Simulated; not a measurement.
P

Input file:

```
crystal:
  lattice:
    - [0.0, 0.0, -4.6361281298]
    - [-3.2904850314, 0.0, 0.0]
    - [0.0, 34.8586013306, 0.0]
  atoms:
    - { symbol: P, position: [0.4085167886, 0.0, 0.9701265436] }
    - { symbol: P, position: [0.5914832114, 0.0, 0.0298734564] }
    - { symbol: P, position: [0.9085167886, 0.5, 0.0298734564] }
    - { symbol: P, position: [0.0914832114, 0.5, 0.9701265436] }
basis:
  ecutwfc: 500
kpoints:
  mp_grid: { grid: [6, 8, 1] }
hamiltonian:
  xc: r2scan
scf:
  occupations: { method: gaussian, width: 0.05 }
output:
  forces: true
  stress: true
  eigenvalues: true
  write_density: true
  write_potential: true
  elf: true
  volumetric_format: npy
```

Run with:

```sh
dft run input.yaml --threads 2 --pin off --max-ram 5120MiB --backend cpu --events-out ev --progress --plain --runs-dir out
```

Below, planes, directions and counts refer to the conventional cell (a = 3.29 Å, b = 34.86 Å, c = 4.64 Å, α = 90.00°, β = 90.00°, γ = 90.00°).

Space group Pmna; a structure from a database of computed crystals, not necessarily the ambient phase.

Level of theory: DFT r2SCAN, scalar-relativistic, plane waves, PAW.

The density is the valence pseudo-density of a PAW calculation; it isn't the true density close to the nuclei.

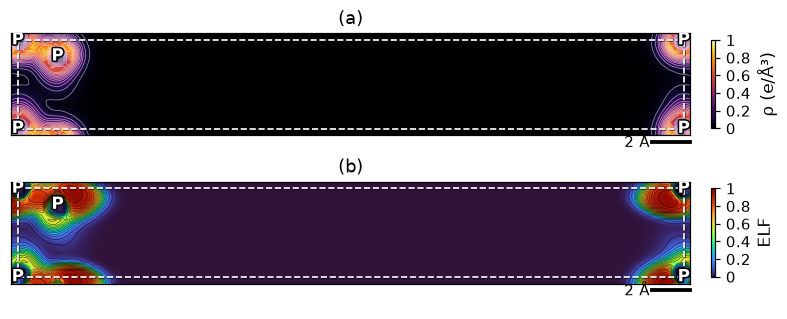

Figure 1. (a) valence charge density (pseudo); (b) ELF on the (100) plane of the conventional cell.

Question: Read the bonding off the picture.

Answer:
- Atoms in the plane: P.
- P–P (2.25 Å): ρ is about 0.75 e/Å³ halfway; the ELF peaks at about 0.90 between the atoms; a covalent bond.
- The density dies away to nearly zero in the voids.

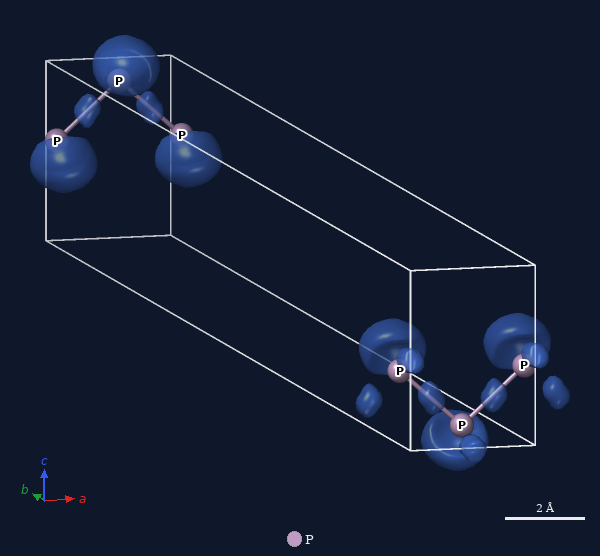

Figure 2. Isosurface of the ELF at 0.85 (blue), seen slightly off an axis. Core shells and regions of very low density are left out. Sticks mark near contacts.

Question: Identify the bonds, lone pairs and shells in this picture.

Answer: At this value the surface marks out six regions between bonded P–P atoms (shared pairs) and four lobes on P, pointing away from the bonds (lone pairs), counted in one cell of 4 atoms. Any copies at cell faces, edges or corners count once. Along the contacts the grid gives the following. P–P (2.21 Å): the ELF peaks at about 0.90 between the atoms (a covalent bond).

Question: Metal or insulator at this level of theory?

Answer: It is gapped, with a Kohn–Sham gap of 1.1 eV on the k-point mesh (the band edges may lie off the mesh, which would make the gap smaller).

Cost: the r2SCAN single point behind this (4 atoms in its input) needed 13 s on 2 threads of virtual AMD Turin (Zen 5), with a peak memory of 1.6 GiB. The host was shared, so the time is rough. The program was a development build.
